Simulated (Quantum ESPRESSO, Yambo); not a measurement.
A series of runs on MgO (Fm-3m).

```cif
data_structure
_symmetry_space_group_name_H-M 'P 1'
_symmetry_Int_Tables_number 1
_cell_length_a 2.9656
_cell_length_b 2.9656
_cell_length_c 2.9656
_cell_angle_alpha 60.000
_cell_angle_beta 60.000
_cell_angle_gamma 60.000
_cell_volume 18.44
loop_
_atom_site_label
_atom_site_type_symbol
_atom_site_fract_x
_atom_site_fract_y
_atom_site_fract_z
_atom_site_occupancy
Mg1 Mg 0.00000 0.00000 0.00000 1
O2 O 0.50000 0.50000 0.50000 1
```

The cell and positions are those that the Materials Project relaxed with its own functionals (PBE, PBE+U or r2SCAN), kept fixed.

G0W0 on PBE (4×4×4 mesh, Godby-Needs plasmon pole) with the bands raised and the other setting held. Program: Yambo 5.3.0.

| run | 1000 / bands | G0W0 gap (eV) |
| --- | --- | --- |
| 225 bands, screening to 210.9 eV | 4.444 | 7.244 |
| 109 bands, screening to 210.9 eV | 9.174 | 7.191 |
| 63 bands, screening to 210.9 eV | 15.87 | 7.123 |
| 35 bands, screening to 210.9 eV | 28.57 | 7.069 |
| 20 bands, screening to 210.9 eV | 50 | 7.125 |

Q: Fit the values against 1000 / bands by a straight line and predict the withheld run, 163 bands, screening to 210.9 eV (1000 / bands = 6.135). How good is the prediction?

Least squares: the means are x = 21.61 and y = 7.150 eV; Σ(x − x̄)(y − ȳ) = -3.23 and Σ(x − x̄)² = 1337, so the slope is -0.002416.

G0W0: 7.203 −0.00242 x eV, with an r.m.s. residual of 0.046 eV. It predicts 7.188 eV; the run gave 7.226 eV, a miss of +0.038 eV, 22 % of the range of the series. The form is too simple for this series: the cheapest rung is not yet where the law holds.

With all rows in place the slope between neighbours lies between -0.01168 and +0.002647, so the series is no line and its intercept is not to be trusted.

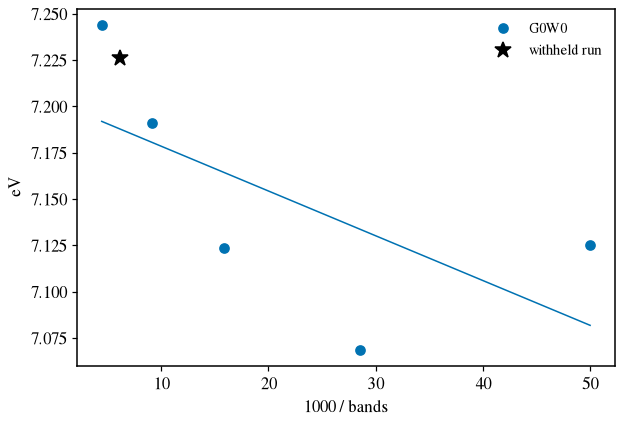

The fit and the withheld run.

Bands and cutoff are coupled, so one setting never gives the basis limit.

Limits: not at the basis limit; coarse k mesh.

Wall times in the study that this comes from, which may hold more runs than are used here (PBE, MgO, 2 atoms, cutoff 76 Ry), all on 4 MPI ranks of Arm Neoverse V1, shared host:

| program | run | k-mesh | bands | wall time |
| --- | --- | --- | --- | --- |
| Quantum ESPRESSO's pw.x | SCF | 8×8×8 | – | 2.2 s |
| Quantum ESPRESSO's pw.x | states at fixed density | 4×4×4 | 225 | 7.9 s |

Each time is that of one step. Some steps read the files of earlier runs, which need not all be listed here.

[Paths, hosts, dates, memory and timing lines, banners, echoed tables and standing remarks are left out of the program output.]

[Logs are printed without paths, hosts, clocks, repeated set-up lines and the standing remarks that a program may print on its own settings, such as how far it seeks lower states.]

[Runs of the session that timed out or met a known fault of the program may be left out.]

[Hosts, paths, dates, database ids (printed as entryN), source tags and the programs' standing remarks are cut or masked in the printed files.]

[This study's Quantum ESPRESSO runs used version 7.5.]
